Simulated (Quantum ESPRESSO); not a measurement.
## The (110) face of fcc Sr (8-atom slab): surface electronic structure

Wanted: the bands by layer, the work function or ionisation potential, and valence spectra of the (110) face of fcc Sr (8-atom slab).

Calculated with Quantum ESPRESSO 7.5; DFT, PBEsol, plane waves, ultrasoft GBRV pseudopotentials, scalar-relativistic.

### Step 1. The starting structure

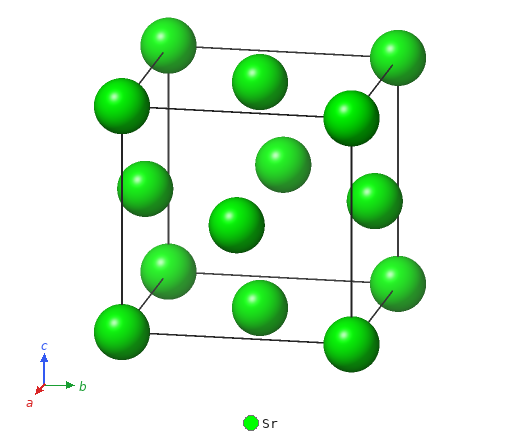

The starting structure, seen slightly off an axis (strontium green). This picture shows the conventional cell, with its axes. Some periodic images of atoms are drawn too.

Coordinates:

```cif
data_structure
_symmetry_space_group_name_H-M 'Fm-3m'
_symmetry_Int_Tables_number 225
_cell_length_a 6.0847
_cell_length_b 6.0847
_cell_length_c 6.0847
_cell_angle_alpha 90.000
_cell_angle_beta 90.000
_cell_angle_gamma 90.000
_cell_volume 225.28
loop_
_atom_site_label
_atom_site_type_symbol
_atom_site_symmetry_multiplicity
_atom_site_Wyckoff_symbol
_atom_site_fract_x
_atom_site_fract_y
_atom_site_fract_z
_atom_site_occupancy
Sr1 Sr 4 a 0.00000 0.00000 0.00000 1
```

### Step 2. The crystal that the slab is cut from

The crystal itself, as given and without relaxation, is the reference for what the surface changes.

Contents of scf.in:

```
&control
  calculation = 'scf'
  prefix = 'pes'
  outdir = './tmp'
  pseudo_dir = './pp'
  tprnfor = .true.
  tstress = .true.
/
&system
  ibrav = 0
  nat = 1
  ntyp = 1
  ecutwfc = 40.0
  ecutrho = 200.0
  occupations = 'smearing'
  nbnd = 9
  smearing = 'fd'
  degauss = 0.00367
/
&electrons
  conv_thr = 6e-09
  mixing_beta = 0.5
  electron_maxstep = 120
/
ATOMIC_SPECIES
Sr 87.6200 sr_pbesol_v1.uspp.F.UPF
CELL_PARAMETERS angstrom
 0.000000000 3.042350000 3.042350000
 3.042350000 0.000000000 3.042350000
 3.042350000 3.042350000 0.000000000
ATOMIC_POSITIONS crystal
Sr 0.000000000 0.000000000 0.000000000
K_POINTS automatic
6 6 6 0 0 0
```

The run is started by

```console
$ OMP_NUM_THREADS=1 mpirun -n 4 pw.x -nk 4 -in scf.in > scf.out
```

What it wrote:

```text
Program PWSCF v.7.5 starts

     This program is part of the open-source Quantum ESPRESSO suite
     for quantum simulation of materials; please cite
         "P. Giannozzi et al., J. Phys.:Condens. Matter 21 395502 (2009);
         "P. Giannozzi et al., J. Phys.:Condens. Matter 29 465901 (2017);
         "P. Giannozzi et al., J. Chem. Phys. 152 154105 (2020);
          URL
     in publications or presentations arising from this work. More details at

     Parallel version (MPI & OpenMP), running on       4 processor cores
     Number of MPI processes:                 4
     Threads/MPI process:                     1

     MPI processes distributed on     1 nodes
     34279 MiB available memory on the printing compute node when the environment starts

     Current dimensions of program PWSCF are:
     Max number of different atomic species (ntypx) = 10
     Max number of k-points (npk) =  40000
     Max angular momentum in pseudopotentials (lmaxx) =  4
     Message from routine setup:
     using ibrav=0 with symmetry is DISCOURAGED, use correct ibrav instead

     K-points division:     npool     =       4
     Subspace diagonalization in iterative solution of the eigenvalue problem:
     a serial algorithm will be used

     G-vector sticks info
     --------------------
     sticks:   dense  smooth     PW     G-vecs:    dense   smooth      PW
     Sum         913     733    223                18149    12939    2229

     Using Slab Decomposition

     bravais-lattice index     =            0
     lattice parameter (alat)  =       8.1306  a.u.
     unit-cell volume          =     380.0617 (a.u.)^3
     number of atoms/cell      =            1
     number of atomic types    =            1
     number of electrons       =        10.00
     number of Kohn-Sham states=            9
     kinetic-energy cutoff     =      40.0000  Ry
     charge density cutoff     =     200.0000  Ry
     scf convergence threshold =      6.0E-09
     mixing beta               =       0.5000
     number of iterations used =            8  plain     mixing
     Exchange-correlation= SLA  PW   PSX  PSC
                           (   1   4  10   8   0   0   0)

     celldm(1)=   8.130608  celldm(2)=   0.000000  celldm(3)=   0.000000
     celldm(4)=   0.000000  celldm(5)=   0.000000  celldm(6)=   0.000000

     crystal axes: (cart. coord. in units of alat)
               a(1) = (   0.000000   0.707107   0.707107 )
               a(2) = (   0.707107   0.000000   0.707107 )
               a(3) = (   0.707107   0.707107   0.000000 )

     reciprocal axes: (cart. coord. in units 2 pi/alat)
               b(1) = ( -0.707107  0.707107  0.707107 )
               b(2) = (  0.707107 -0.707107  0.707107 )
               b(3) = (  0.707107  0.707107 -0.707107 )

     PseudoPot. # 1 for Sr read from file:
     ./pp/sr_pbesol_v1.uspp.F.UPF
     Pseudo is Ultrasoft + core correction, Zval = 10.0
     Generated by new atomic code, or converted to UPF format
     Using radial grid of  883 points,  6 beta functions with:
                l(1) =   0
                l(2) =   0
                l(3) =   1
                l(4) =   1
                l(5) =   2
                l(6) =   2
     Q(r) pseudized with  6 coefficients,  rinner =    1.400   1.400   1.400
                                                       1.400   1.400

     atomic species   valence    mass     pseudopotential
     Sr               10.00    87.62000     Sr( 1.00)

     48 Sym. Ops., with inversion, found

   Cartesian axes

     site n.     atom                  positions (alat units)
         1        Sr     tau(   1) = (   0.0000000   0.0000000   0.0000000  )

     number of k points=    16  Fermi-Dirac smearing, width (Ry)=  0.0037
                       cart. coord. in units 2pi/alat
        k(    1) = (   0.0000000   0.0000000   0.0000000), wk =   0.0092593
        k(    2) = (   0.1178511   0.1178511  -0.1178511), wk =   0.0740741
        k(    3) = (   0.2357023   0.2357023  -0.2357023), wk =   0.0740741
        k(    4) = (  -0.3535534  -0.3535534   0.3535534), wk =   0.0370370
        k(    5) = (   0.2357023   0.0000000  -0.0000000), wk =   0.0555556
        k(    6) = (   0.3535534   0.1178511  -0.1178511), wk =   0.2222222
        k(    7) = (  -0.2357023  -0.4714045   0.4714045), wk =   0.2222222
        k(    8) = (  -0.1178511  -0.3535534   0.3535534), wk =   0.2222222
        k(    9) = (   0.0000000  -0.2357023   0.2357023), wk =   0.1111111
        k(   10) = (   0.4714045   0.0000000  -0.0000000), wk =   0.0555556
        k(   11) = (  -0.1178511  -0.5892557   0.5892557), wk =   0.2222222
        k(   12) = (  -0.0000000  -0.4714045   0.4714045), wk =   0.1111111
        k(   13) = (  -0.7071068   0.0000000   0.0000000), wk =   0.0277778
        k(   14) = (  -0.2357023  -0.4714045   0.7071068), wk =   0.2222222
        k(   15) = (  -0.1178511  -0.3535534   0.5892557), wk =   0.2222222
        k(   16) = (  -0.7071068   0.2357023   0.0000000), wk =   0.1111111

     Dense  grid:    18149 G-vectors     FFT dimensions: (  40,  40,  40)

     Smooth grid:    12939 G-vectors     FFT dimensions: (  36,  36,  36)

     Estimated max dynamical RAM per process >      28.62 MB

     Estimated total dynamical RAM >     101.18 MB

     Check: negative core charge=   -0.000002

     Initial potential from superposition of free atoms

     starting charge       9.9692, renormalised to      10.0000

     negative rho (up, down):  6.412E-02 0.000E+00
     Starting wfcs are   13 randomized atomic wfcs

     total cpu time spent up to now is        0.3 secs

     per-process dynamical memory:    17.4 Mb

     Self-consistent Calculation

     iteration #  1     ecut=    40.00 Ry     beta= 0.50
     Davidson diagonalization with overlap
     ethr =  1.00E-02,  avg # of iterations =  2.1

     Threshold (ethr) on eigenvalues was too large:
     Diagonalizing with lowered threshold

     Davidson diagonalization with overlap
     ethr =  2.00E-04,  avg # of iterations =  2.0

     negative rho (up, down):  6.492E-02 0.000E+00

     total cpu time spent up to now is        0.6 secs

     total energy              =     -70.05600491 Ry
     estimated scf accuracy    <       0.02082321 Ry

     iteration #  2     ecut=    40.00 Ry     beta= 0.50
     Davidson diagonalization with overlap
     ethr =  2.08E-04,  avg # of iterations =  1.2

     negative rho (up, down):  6.612E-02 0.000E+00

     total cpu time spent up to now is        0.7 secs

     total energy              =     -70.05662984 Ry
     estimated scf accuracy    <       0.00260392 Ry

     iteration #  3     ecut=    40.00 Ry     beta= 0.50
     Davidson diagonalization with overlap
     ethr =  2.60E-05,  avg # of iterations =  2.2

     negative rho (up, down):  6.701E-02 0.000E+00

     total cpu time spent up to now is        0.9 secs

     total energy              =     -70.05693886 Ry
     estimated scf accuracy    <       0.00017963 Ry

     iteration #  4     ecut=    40.00 Ry     beta= 0.50
     Davidson diagonalization with overlap
     ethr =  1.80E-06,  avg # of iterations =  3.8

     negative rho (up, down):  6.687E-02 0.000E+00

     total cpu time spent up to now is        1.1 secs

     total energy              =     -70.05695654 Ry
     estimated scf accuracy    <       0.00000644 Ry

     iteration #  5     ecut=    40.00 Ry     beta= 0.50
     Davidson diagonalization with overlap
     ethr =  6.44E-08,  avg # of iterations =  3.2

     negative rho (up, down):  6.683E-02 0.000E+00

     total cpu time spent up to now is        1.2 secs

     total energy              =     -70.05695919 Ry
     estimated scf accuracy    <       0.00000045 Ry

     iteration #  6     ecut=    40.00 Ry     beta= 0.50
     Davidson diagonalization with overlap
     ethr =  4.55E-09,  avg # of iterations =  2.0

     negative rho (up, down):  6.683E-02 0.000E+00

     total cpu time spent up to now is        1.4 secs

     total energy              =     -70.05695925 Ry
     estimated scf accuracy    <       0.00000004 Ry

     iteration #  7     ecut=    40.00 Ry     beta= 0.50
     Davidson diagonalization with overlap
     ethr =  3.97E-10,  avg # of iterations =  2.4

     negative rho (up, down):  6.682E-02 0.000E+00

     total cpu time spent up to now is        1.6 secs

     End of self-consistent calculation

          k = 0.0000 0.0000 0.0000 (  1639 PWs)   bands (ev):

   -31.6698 -13.5757 -13.5757 -13.5757   1.2748   7.2143   7.2143   7.2143
     8.6538

          k = 0.1179 0.1179-0.1179 (  1609 PWs)   bands (ev):

   -31.6666 -13.6222 -13.5820 -13.5820   1.7027   6.6319   7.3662   7.3662
     8.4846

          k = 0.2357 0.2357-0.2357 (  1634 PWs)   bands (ev):

   -31.6604 -13.7133 -13.5946 -13.5946   2.8132   5.6568   7.2345   7.2345
     8.9898

          k =-0.3536-0.3536 0.3536 (  1622 PWs)   bands (ev):

   -31.6572 -13.7579 -13.6009 -13.6009   3.7744   4.9347   7.0638   7.0638
     9.6755

          k = 0.2357 0.0000-0.0000 (  1623 PWs)   bands (ev):

   -31.6656 -13.6208 -13.5924 -13.5924   1.8438   6.5192   7.4970   7.4970
     7.7480

          k = 0.3536 0.1179-0.1179 (  1621 PWs)   bands (ev):

   -31.6604 -13.6875 -13.6076 -13.6071   2.7355   5.8682   6.8542   7.6198
     8.2954

          k =-0.2357-0.4714 0.4714 (  1607 PWs)   bands (ev):

   -31.6562 -13.7394 -13.6278 -13.6113   3.9690   5.0591   6.5189   7.4135
     9.7171

          k =-0.1179-0.3536 0.3536 (  1628 PWs)   bands (ev):

   -31.6572 -13.7251 -13.6337 -13.6009   3.5806   5.4056   6.4911   7.4364
     8.8135

          k = 0.0000-0.2357 0.2357 (  1624 PWs)   bands (ev):

   -31.6624 -13.6661 -13.6116 -13.5863   2.3689   6.1526   6.9827   7.7980
     7.8620

          k = 0.4714 0.0000-0.0000 (  1640 PWs)   bands (ev):

   -31.6573 -13.7065 -13.6258 -13.6258   3.2797   5.6069   6.3614   8.4049
     8.4049

          k =-0.1179-0.5893 0.5893 (  1627 PWs)   bands (ev):

   -31.6541 -13.7290 -13.6536 -13.6320   4.2229   5.3175   5.9130   8.4070
     9.0335

          k =-0.0000-0.4714 0.4714 (  1612 PWs)   bands (ev):

   -31.6541 -13.6987 -13.6976 -13.6197   4.7022   5.2336   5.6444   7.9472
     8.7944

          k =-0.7071 0.0000 0.0000 (  1604 PWs)   bands (ev):

   -31.6531 -13.7473 -13.6424 -13.6424   4.2826   5.2605   5.8878   9.6833
     9.9716

          k =-0.2357-0.4714 0.7071 (  1632 PWs)   bands (ev):

   -31.6562 -13.7116 -13.6499 -13.6166   3.7243   5.6036   6.0482   7.8499
     8.6293

          k =-0.1179-0.3536 0.5893 (  1622 PWs)   bands (ev):

   -31.6541 -13.7172 -13.6719 -13.6269   4.8671   4.9209   5.8775   7.5387
     9.0288

          k =-0.7071 0.2357 0.0000 (  1626 PWs)   bands (ev):

   -31.6531 -13.7213 -13.6689 -13.6436   4.7467   5.3741   5.6806   7.5669
     9.9755

     the Fermi energy is     4.8894 ev

!    total energy              =     -70.05695926 Ry
     estimated scf accuracy    <          2.5E-09 Ry
     smearing contrib. (-TS)   =      -0.00140656 Ry
     internal energy E=F+TS    =     -70.05555270 Ry

     The total energy is F=E-TS. E is the sum of the following terms:
     one-electron contribution =     -26.17382122 Ry
     hartree contribution      =      13.98155860 Ry
     xc contribution           =     -17.98943389 Ry
     ewald contribution        =     -39.87385619 Ry

     convergence has been achieved in   7 iterations

     negative rho (up, down):  6.682E-02 0.000E+00

     Forces acting on atoms (cartesian axes, Ry/au):

     atom    1 type  1   force =     0.00000000    0.00000000    0.00000000

     Total force =     0.000000     Total SCF correction =     0.000000

     Computing stress (Cartesian axis) and pressure

     negative rho (up, down):  6.682E-02 0.000E+00
          total   stress  (Ry/bohr**3)                   (kbar)     P=       -8.66
  -0.00005885   0.00000000   0.00000000           -8.66        0.00        0.00
   0.00000000  -0.00005885  -0.00000000            0.00       -8.66       -0.00
   0.00000000  -0.00000000  -0.00005885            0.00       -0.00       -8.66

     XML data file, charge density, pseudopotentials, collected wavefunctions

     Called by init_run:

     Called by electrons:

     Called by c_bands:

     Called by *egterg:

     Called by h_psi:
                                        0.00s GPU  (     103 calls)

     General routines

     Parallel routines

=------------------------------------------------------------------------------=
   JOB DONE.
=------------------------------------------------------------------------------=
```

Elapsed: 2.3 s, on 4 MPI ranks of Arm Neoverse V1, shared host.

This step gave:

```yaml
free_energy: -953.1735 eV
fermi_energy: 4.889 eV
pressure: -0.866 GPa
gap_on_the_k_mesh: 0.05385 eV
```

The run ends at a pressure of -0.87 GPa.

(Continued in part 2 of 7.)

[Logs are printed without paths, hosts, clocks, repeated set-up lines and the standing remarks that a program may print on its own settings, such as how far it seeks lower states.]

[Hosts, paths, dates, database ids (printed as entryN), source tags and the programs' standing remarks are cut or masked in the printed files.]

[Maps of the electrostatic potential energy from the unnamed code leave out the sawtooth potential of an applied field or a dipole correction, so their vacuum need not be flat; work functions include it.]
